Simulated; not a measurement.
# Ta12H: geometry relaxation (part 1 of 2)

- system: Ta12H (slab, 13 atoms in the cell)
- method: DFT PBE, scalar-relativistic, plane waves, PAW, PAW set soft_1, no spin polarisation

The structure derives from an entry of the Crystallography Open Database. The input holds or restrains some coordinates. Forces given for the steps count only the free coordinates. Figures and captions count atoms from 1; the log counts them from 0 in places.

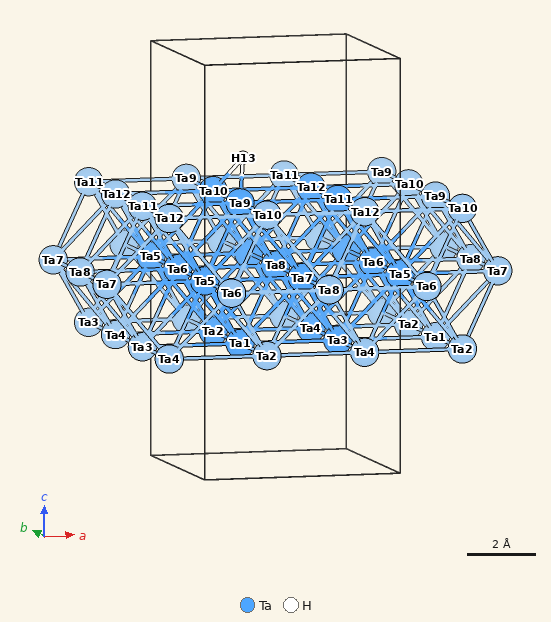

Fig. 1: The input geometry (ball-and-stick view of the cell of the calculation, with the vacuum cut short, seen slightly off an axis; neighbours outside the cell are drawn fainter; atoms are numbered from 1 in the order of the input). An atom can appear more than once, as a periodic image.

### Key numbers

| quantity | value |
| --- | --- |
| outcome | converged under the restraints of the input |
| electrons treated | 157 |
| free energy | −119201.3925 eV |
| work function, top face | 4.53 eV |
| work function, bottom face | 4.57 eV |
| Fermi energy | 2.986 eV |
| gap on the k-point mesh | none (metallic) |
| final volume | 701.80 Å³ |
| work function (upper face) | 4.53 eV |
| largest force (length of the vector) at the end, held atoms and coordinates included | 0.736 eV/Å |
| hardware | 4 threads of Intel Xeon (Sapphire Rapids), 64 GiB of memory available, shared host |
| wall time | 38 s (CPU time 2.4 min) |
| peak memory | 1.7 GiB |

### Notes

Spin–orbit coupling is left out, which matters for Ta.

### Input
```yaml
crystal:
  lattice:
    - [5.9723607044, 0.0, 0.0]
    - [0.0, 5.9723607044, 0.0]
    - [0.0, 0.0, 19.675382753]
  atoms:
    - { symbol: Ta, position: [0.25, 0.25, 0.2032997299] }
    - { symbol: Ta, position: [0.25, 0.75, 0.2032997299] }
    - { symbol: Ta, position: [0.75, 0.25, 0.2032997299] }
    - { symbol: Ta, position: [0.75, 0.75, 0.2032997299] }
    - { symbol: Ta, position: [0.0, 0.0, 0.3094166865] }
    - { symbol: Ta, position: [0.0, 0.5, 0.3094166865] }
    - { symbol: Ta, position: [0.5, 0.0, 0.3094166865] }
    - { symbol: Ta, position: [0.5, 0.5, 0.3094166865] }
    - { symbol: Ta, position: [0.25, 0.25, 0.4155132764] }
    - { symbol: Ta, position: [0.25, 0.75, 0.4155132764] }
    - { symbol: Ta, position: [0.75, 0.25, 0.4155132764] }
    - { symbol: Ta, position: [0.75, 0.75, 0.4155132764] }
    - { symbol: H, position: [0.3333333333, 0.5, 0.4736589707] }
basis:
  ecutwfc: 420
kpoints:
  mp_grid: { grid: [5, 5, 1] }
hamiltonian:
  xc: pbe
  pseudopotentials: { kind: paw, paw: { folder: soft_1 } }
scf:
  occupations: { method: gaussian, width: 0.1 }
output:
  forces: true
  eigenvalues: true
relax:
  adjacent_minimum: "off"
  f_tol: 0.025
  max_steps: 16
  constraints:
    - { sites: [0, 1, 2, 3, 4, 5, 6, 7, 8, 9, 10, 11] }
    - { sites: [12], fix: xy }
efield:
  axis: 3
  dipole_correction: true
  ramp_width: 0.04
```

Launch command:
```bash
dft run input.yaml --threads 4 --pin off --max-ram 12288MiB --backend cpu --events-out ev --progress --plain --runs-dir out
```

### The program's output
```
Engine: dft, x86_64-unknown-linux-gnu
Pseudopotentials: kind: paw
Pseudopotential: Ta, paw, valence charge 13, recommended cutoff 420 eV (normal), [file]
Pseudopotential: H, paw, valence charge 1, recommended cutoff 420 eV (normal), [file]
Functional definition: PBE
  parameter kappa = 0.804
  parameter beta = 0.06672455060314922
  exchange = pbe_x(kappa = kappa, mu = beta*pi^2/3)
  correlation = pbe_c(beta = beta)
Crystal: 13 atoms, lattice volume = 701.803 Å³
Basis set: ecut = 420 eV, 13665 PW (Γ), exchange–correlation on 80×80×270 points (8 copies of the dense FFT grid, shifted against one another)
Bands: 95, of which v1, the nominal top of the filled ones, is band 79 counted from 1 (78 counted from 0)
Symmetry: 2 space group operations
Space group: Pm (ITA 6), of the structure as read, at distance tolerance 8.9e-5 Å
k-points: 9 of 25 (time reversal used)
Non-local potential: Ta, projectors of the file, l = 0: 3, l = 1: 2, l = 2: 2, l = 3: 1
Non-local potential: H, projectors of the file, l = 0: 2, l = 1: 1
PAW form: soft (Blöchl's): semilocal exchange-correlation on the pseudo side does not see the compensation charge
PAW one-centre angular grid: Ta, 590 points (default); XC on 64 Gauss nodes
PAW one-centre angular grid: H, 110 points (default); XC on 64 Gauss nodes
Initial density: superposition of atomic densities (neutral atoms: chi_scale 0, normalization atom)
Initial wavefunctions: pseudopotential atomic-orbital guess
Functional: x = pbe(κ = 0.804, μ = 0.2195149727645171), c = pbe(β = 0.06672455060314922)
SCF iter   1: F=—  HF=-119210.861943 eV  |F-HF|=—  |Δ(HF+E_count)|=         —  Δρ=4.14e-2  dr2=9.38e1  ethr=3.10e-3  p=0.000 e·Å  D=8.86e-7 V/Å  ΔV_dip=-0.00 eV  dr2_dipole=6.68e-1  V_vac-E_F(+/−)=6.55/6.55 eV  ⟨swp⟩=10.4  Hψ=4276  notcnv=0
efield: sawtooth ramp at fractional position 0.8185 (placed from the atoms, in the widest stretch of the axis that holds none; the zero of the levels goes with the place), width 0.0400; the density the first Hamiltonian is built on has a dipole p = 0.000 e·Å; the dipole correction subtracts the counter field D = 8.86e-7 V/Å, which shifts the + side's vacuum level by -0.00 eV against the − side's; the planar-averaged density in the ramp window peaks in size at 4.0e-6 e/Å³
preconditioner: auto → LDOS  [metal: Δε(μ)=0.007 eV  Ē_g=3.825 eV  σ=0.100 eV  W_gap=0.04  n_scr=96 (ndim 8)  ℏωp=10.9 eV  f_vac=0.556  D(μ)=20.87/eV (n_scr^D=138)  β→1.0]
SCF iter   2: F=—  HF=-119202.184337 eV  |F-HF|=—  |Δ(HF+E_count)|=    8.68e0  Δρ=2.28e-2  dr2=1.15e1  ethr=3.10e-3  p=0.036 e·Å  D=9.31e-3 V/Å  ΔV_dip=-0.18 eV  dr2_dipole=1.11e-1  V_vac-E_F(+/−)=3.83/4.01 eV  ⟨swp⟩=4.1  Hψ=2025  notcnv=0  defer=47
SCF iter   3: F=—  HF=-119201.482359 eV  |F-HF|=—  |Δ(HF+E_count)|=   7.02e-1  Δρ=6.00e-3  dr2=6.71e-1  ethr=3.10e-3  p=0.008 e·Å  D=2.07e-3 V/Å  ΔV_dip=-0.04 eV  dr2_dipole=9.84e-3  V_vac-E_F(+/−)=4.75/4.79 eV  ⟨swp⟩=3.0  Hψ=1719  notcnv=0  defer=48
SCF iter   4: F=—  HF=-119201.384069 eV  |F-HF|=—  |Δ(HF+E_count)|=   9.83e-2  Δρ=1.75e-3  dr2=1.84e-2  ethr=4.28e-4  p=0.012 e·Å  D=3.08e-3 V/Å  ΔV_dip=-0.06 eV  dr2_dipole=2.02e-5  V_vac-E_F(+/−)=4.57/4.63 eV  ⟨swp⟩=2.8  Hψ=1597  notcnv=0  defer=52
SCF iter   5: F=—  HF=-119201.388784 eV  |F-HF|=—  |Δ(HF+E_count)|=   4.71e-3  Δρ=6.25e-4  dr2=3.44e-3  ethr=1.17e-5  p=0.008 e·Å  D=2.18e-3 V/Å  ΔV_dip=-0.04 eV  dr2_dipole=4.60e-5  V_vac-E_F(+/−)=4.54/4.59 eV  ⟨swp⟩=2.4  Hψ=1415  notcnv=0  defer=52
SCF iter   6: F=—  HF=-119201.389175 eV  |F-HF|=—  |Δ(HF+E_count)|=   3.91e-4  Δρ=1.61e-4  dr2=3.15e-4  ethr=2.19e-6  p=0.009 e·Å  D=2.38e-3 V/Å  ΔV_dip=-0.05 eV  dr2_dipole=3.60e-6  V_vac-E_F(+/−)=4.53/4.58 eV  ⟨swp⟩=2.4  Hψ=1459  notcnv=0  defer=52
SCF iter   7: F=—  HF=-119201.389199 eV  |F-HF|=—  |Δ(HF+E_count)|=   2.35e-5  Δρ=5.61e-5  dr2=2.96e-5  ethr=2.01e-7  p=0.009 e·Å  D=2.35e-3 V/Å  ΔV_dip=-0.05 eV  dr2_dipole=9.90e-7  V_vac-E_F(+/−)=4.53/4.57 eV  ⟨swp⟩=2.9  Hψ=1453  notcnv=0  defer=52
SCF iter   8: F=-119201.389217 eV  HF=-119201.389215 eV  |F-HF|=2.48e-6  |Δ(HF+E_count)|=   1.64e-5  Δρ=1.77e-5  dr2=2.06e-6  ethr=9.95e-9  p=0.009 e·Å  D=2.39e-3 V/Å  ΔV_dip=-0.05 eV  dr2_dipole=9.69e-9  V_vac-E_F(+/−)=4.53/4.57 eV  ⟨swp⟩=18.2  Hψ=4340  notcnv=0
SCF 1 converged in 8 iterations: F = -119201.389217 eV  dr2 = 2.06e-6
  greatest PAW one-centre occupation: 0.999 electrons in one spin orbital (limit 2), on the Ta atom at site 5 (counted from 0), in its partial waves of l = 0
relax step   1: F+E_penalty+E_count = -119201.38921742 eV  Δ(F+E_penalty+E_count) = +0.000e0 eV  max|allowed force component| = 1.614e-1 eV/Å  Δτ_max = 0.0000 Å  (8 SCF iters, dr2 threshold 1.56e-5 eV, accepted)
Initial density: handed on by an earlier stage of this run
Initial wavefunctions: those handed on with the density
iter 1 solved again at ethr=1.03e-5 eV; its pass at ethr=3.10e-3 eV (dr2=1.62e-2 eV) is discarded
SCF iter   1: F=—  HF=-119201.393244 eV  |F-HF|=—  |Δ(HF+E_count)|=         —  Δρ=1.25e-3  dr2=1.57e-2  ethr=1.03e-5  p=0.009 e·Å  D=2.39e-3 V/Å  ΔV_dip=-0.05 eV  dr2_dipole=1.31e-3  V_vac-E_F(+/−)=4.52/4.57 eV  ⟨swp⟩=2.0  Hψ=2293  notcnv=0  defer=25
efield: sawtooth ramp at fractional position 0.8185 (handed on by an earlier solve), width 0.0400; the density the first Hamiltonian is built on has a dipole p = 0.009 e·Å; the dipole correction subtracts the counter field D = 2.39e-3 V/Å, which shifts the + side's vacuum level by -0.05 eV against the − side's; the planar-averaged density in the ramp window peaks in size at 4.7e-6 e/Å³
preconditioner: auto → LDOS  [metal: Δε(μ)=0.030 eV  Ē_g=3.257 eV  σ=0.100 eV  W_gap=0.17  n_scr=96 (ndim 8)  ℏωp=10.9 eV  f_vac=0.558  D(μ)=16.60/eV (n_scr^D=92)  β→1.0]
SCF iter   2: F=—  HF=-119201.390849 eV  |F-HF|=—  |Δ(HF+E_count)|=   2.39e-3  Δρ=3.45e-4  dr2=1.32e-3  ethr=9.98e-6  p=0.007 e·Å  D=1.75e-3 V/Å  ΔV_dip=-0.03 eV  dr2_dipole=6.24e-5  V_vac-E_F(+/−)=4.54/4.57 eV  ⟨swp⟩=2.1  Hψ=1117  notcnv=0  defer=25
SCF iter   3: F=—  HF=-119201.390979 eV  |F-HF|=—  |Δ(HF+E_count)|=   1.30e-4  Δρ=1.13e-4  dr2=2.45e-4  ethr=8.41e-7  p=0.008 e·Å  D=2.04e-3 V/Å  ΔV_dip=-0.04 eV  dr2_dipole=1.91e-5  V_vac-E_F(+/−)=4.53/4.57 eV  ⟨swp⟩=3.0  Hψ=1704  notcnv=0  defer=25
SCF iter   4: F=—  HF=-119201.390957 eV  |F-HF|=—  |Δ(HF+E_count)|=   2.20e-5  Δρ=3.44e-5  dr2=2.07e-5  ethr=1.56e-7  p=0.008 e·Å  D=2.08e-3 V/Å  ΔV_dip=-0.04 eV  dr2_dipole=4.28e-6  V_vac-E_F(+/−)=4.53/4.57 eV  ⟨swp⟩=2.3  Hψ=1311  notcnv=0  defer=25
SCF iter   5: F=—  HF=-119201.390957 eV  |F-HF|=—  |Δ(HF+E_count)|=   9.77e-8  Δρ=9.34e-6  dr2=1.94e-6  ethr=1.32e-8  p=0.008 e·Å  D=2.09e-3 V/Å  ΔV_dip=-0.04 eV  dr2_dipole=3.85e-7  V_vac-E_F(+/−)=4.53/4.57 eV  ⟨swp⟩=2.0  Hψ=1089  notcnv=0  defer=25
SCF iter   6: F=-119201.390958 eV  HF=-119201.390957 eV  |F-HF|=1.43e-7  |Δ(HF+E_count)|=   4.08e-7  Δρ=3.14e-6  dr2=1.31e-7  ethr=1.04e-9  p=0.008 e·Å  D=2.11e-3 V/Å  ΔV_dip=-0.04 eV  dr2_dipole=3.50e-8  V_vac-E_F(+/−)=4.53/4.57 eV  ⟨swp⟩=13.2  Hψ=3589  notcnv=0
SCF 2 converged in 6 iterations: F = -119201.390958 eV  dr2 = 1.31e-7
relax step   2: F+E_penalty+E_count = -119201.39095761 eV  Δ(F+E_penalty+E_count) = -1.740e-3 eV  max|allowed force component| = 1.093e-1 eV/Å  Δτ_max = 0.0694 Å  (6 SCF iters, dr2 threshold 1.63e-6 eV, accepted)
SCF iter   1: F=—  HF=-119201.392976 eV  |F-HF|=—  |Δ(HF+E_count)|=         —  Δρ=5.41e-4  dr2=2.92e-3  ethr=1.91e-5  p=0.008 e·Å  D=2.11e-3 V/Å  ΔV_dip=-0.04 eV  dr2_dipole=2.42e-4  V_vac-E_F(+/−)=4.53/4.57 eV  ⟨swp⟩=2.0  Hψ=1382  notcnv=0  defer=3
efield: sawtooth ramp at fractional position 0.8185 (handed on by an earlier solve), width 0.0400; the density the first Hamiltonian is built on has a dipole p = 0.008 e·Å; the dipole correction subtracts the counter field D = 2.11e-3 V/Å, which shifts the + side's vacuum level by -0.04 eV against the − side's; the planar-averaged density in the ramp window peaks in size at 4.8e-6 e/Å³
preconditioner: auto → LDOS  [metal: Δε(μ)=0.032 eV  Ē_g=3.260 eV  σ=0.100 eV  W_gap=0.18  n_scr=96 (ndim 8)  ℏωp=10.9 eV  f_vac=0.559  D(μ)=16.67/eV (n_scr^D=92)  β→1.0]
SCF iter   2: F=—  HF=-119201.392459 eV  |F-HF|=—  |Δ(HF+E_count)|=   5.17e-4  Δρ=1.43e-4  dr2=2.19e-4  ethr=1.86e-6  p=0.009 e·Å  D=2.42e-3 V/Å  ΔV_dip=-0.05 eV  dr2_dipole=1.50e-5  V_vac-E_F(+/−)=4.53/4.57 eV  ⟨swp⟩=2.7  Hψ=1293  notcnv=0  defer=3
SCF iter   3: F=—  HF=-119201.392511 eV  |F-HF|=—  |Δ(HF+E_count)|=   5.19e-5  Δρ=5.03e-5  dr2=4.75e-5  ethr=1.40e-7  p=0.009 e·Å  D=2.29e-3 V/Å  ΔV_dip=-0.05 eV  dr2_dipole=3.09e-6  V_vac-E_F(+/−)=4.53/4.57 eV  ⟨swp⟩=3.0  Hψ=1699  notcnv=0  defer=3
SCF iter   4: F=—  HF=-119201.392507 eV  |F-HF|=—  |Δ(HF+E_count)|=   4.00e-6  Δρ=1.59e-5  dr2=4.24e-6  ethr=3.02e-8  p=0.009 e·Å  D=2.28e-3 V/Å  ΔV_dip=-0.04 eV  dr2_dipole=6.88e-7  V_vac-E_F(+/−)=4.53/4.57 eV  ⟨swp⟩=2.3  Hψ=1314  notcnv=0  defer=3
SCF iter   5: F=-119201.392507 eV  HF=-119201.392507 eV  |F-HF|=2.20e-7  |Δ(HF+E_count)|=   2.30e-8  Δρ=4.32e-6  dr2=4.22e-7  ethr=4.76e-10  p=0.009 e·Å  D=2.28e-3 V/Å  ΔV_dip=-0.04 eV  dr2_dipole=7.08e-8  V_vac-E_F(+/−)=4.53/4.57 eV  ⟨swp⟩=12.7  Hψ=3839  notcnv=0
SCF 3 converged in 5 iterations: F = -119201.392507 eV  dr2 = 4.22e-7
relax step   3: F+E_penalty+E_count = -119201.39250660 eV  Δ(F+E_penalty+E_count) = -1.549e-3 eV  max|allowed force component| = 7.390e-3 eV/Å  Δτ_max = 0.0303 Å  (5 SCF iters, dr2 threshold 7.47e-7 eV, accepted)
iter 1 solved again at ethr=2.71e-10 eV; its pass at ethr=3.10e-3 eV (dr2=4.26e-7 eV) is discarded
SCF iter   1: F=—  HF=-119201.392287 eV  |F-HF|=—  |Δ(HF+E_count)|=         —  Δρ=4.33e-6  dr2=4.26e-7  ethr=2.71e-10  p=0.009 e·Å  D=2.28e-3 V/Å  ΔV_dip=-0.04 eV  dr2_dipole=7.30e-8  V_vac-E_F(+/−)=4.53/4.57 eV  ⟨swp⟩=1.2  Hψ=2055  notcnv=0
efield: sawtooth ramp at fractional position 0.8185 (handed on by an earlier solve), width 0.0400; the density the first Hamiltonian is built on has a dipole p = 0.009 e·Å; the dipole correction subtracts the counter field D = 2.28e-3 V/Å, which shifts the + side's vacuum level by -0.04 eV against the − side's; the planar-averaged density in the ramp window peaks in size at 4.9e-6 e/Å³
preconditioner: auto → LDOS  [metal: Δε(μ)=0.031 eV  Ē_g=3.259 eV  σ=0.100 eV  W_gap=0.18  n_scr=96 (ndim 8)  ℏωp=10.9 eV  f_vac=0.558  D(μ)=16.64/eV (n_scr^D=92)  β→1.0]
SCF iter   2: F=—  HF=-119201.392507 eV  |F-HF|=—  |Δ(HF+E_count)|=   2.20e-4  Δρ=2.87e-6  dr2=1.33e-7  ethr=2.71e-10  p=0.009 e·Å  D=2.28e-3 V/Å  ΔV_dip=-0.04 eV  dr2_dipole=9.38e-9  V_vac-E_F(+/−)=4.53/4.57 eV  ⟨swp⟩=2.1  Hψ=1311  notcnv=0
SCF iter   3: F=-119201.392507 eV  HF=-119201.392507 eV  |F-HF|=1.80e-9  |Δ(HF+E_count)|=   8.51e-8  Δρ=1.10e-6  dr2=2.28e-8  ethr=6.37e-11  p=0.009 e·Å  D=2.28e-3 V/Å  ΔV_dip=-0.04 eV  dr2_dipole=4.37e-9  V_vac-E_F(+/−)=4.53/4.57 eV  ⟨swp⟩=5.0  Hψ=2963  notcnv=0
SCF 4 converged in 3 iterations: F = -119201.392507 eV  dr2 = 2.28e-8
relax step   4: F+E_penalty+E_count = -119201.39250693 eV  Δ(F+E_penalty+E_count) = -3.380e-7 eV  max|allowed force component| = 7.601e-3 eV/Å  Δτ_max = 0.0000 Å  (3 SCF iters, accepted)
```

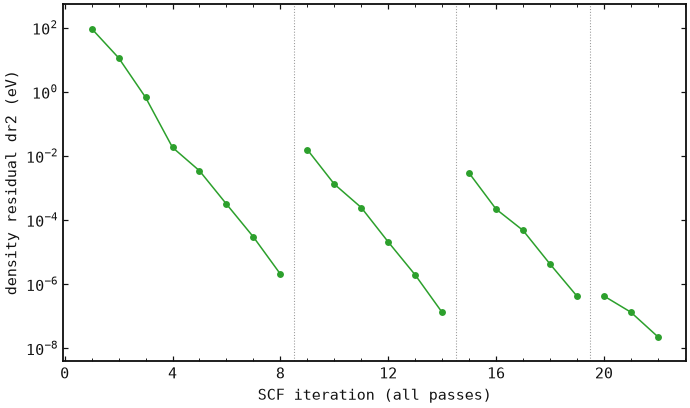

Fig. 2: Convergence of the self-consistent field: density residual dr2 against the SCF iteration. The dotted lines part the SCF passes of the relaxation: geometry steps, rejected trials and re-solves on a re-selected basis. The passes take 8, 6, 5 and 3 iterations.

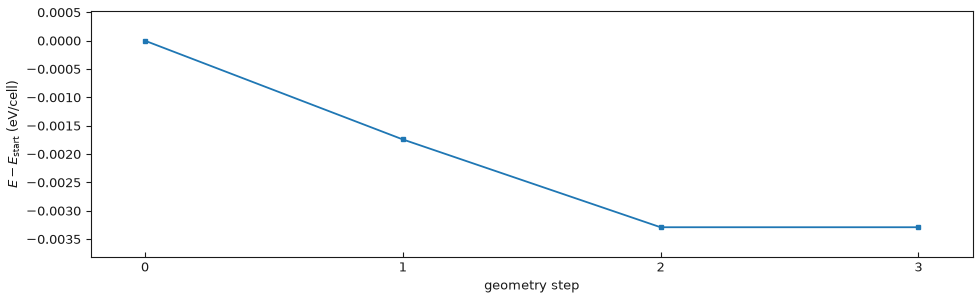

Fig. 3: Progress of the restrained relaxation, step by step (the first geometry is step 0 here and step 1 in the log).

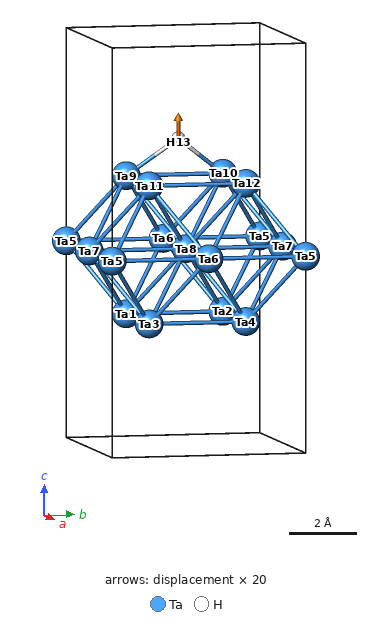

Fig. 4: The starting structure with the displacements as orange arrows, magnified 20 times (ball-and-stick view of the cell of the calculation, with the vacuum cut short, seen slightly off an axis). H13 moves most: 0.039 Å. Ta stays in place. The lattice vectors keep their values. Among the contacts that change: Ta10–H13 1.946 → 1.969 Å. The energy falls by 3.3 meV per cell of the calculation in 3 geometry steps. Largest force component: 0.16 eV/Å at the start, 0.0076 eV/Å at the end. (Atoms are counted from 1 in the order of the input.)
